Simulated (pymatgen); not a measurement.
# SrH₄O₃: powder lines when the lattice is scaled

SrH₄O₃ in the monoclinic space group P2₁; a = 3.664 Å, b = 6.621 Å, c = 6.123 Å and β = 90.0° (computed by DFT). Kinematic patterns for Cu Kα radiation (1.5418 Å), computed for this cell and for copies with all axes scaled by −2.0 % and −1.0 %.

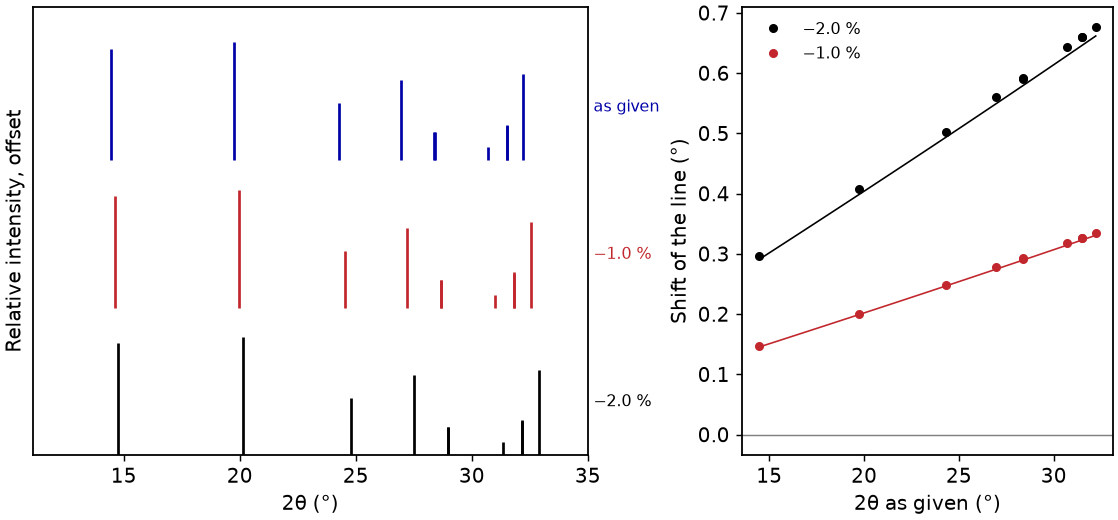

When every axis shrinks by 2.0 %, (001) at 14.47° moves by 0.30° and (012) at 32.21° by 0.68°. Differentiating Bragg's law gives Δ(2θ) = −2 tan θ · Δd/d (the curves on the right), so the same strain shifts lines at high angles most. That's why lattice constants are best taken from them. Whether SrH₄O₃ takes this structure at room conditions isn't tested here.

What the underlying runs cost (pymatgen, X-ray powder pattern, SrH4O3): 3 runs, 1.2 to 1.5 s each, on 1 thread of Arm Neoverse V2, shared host.
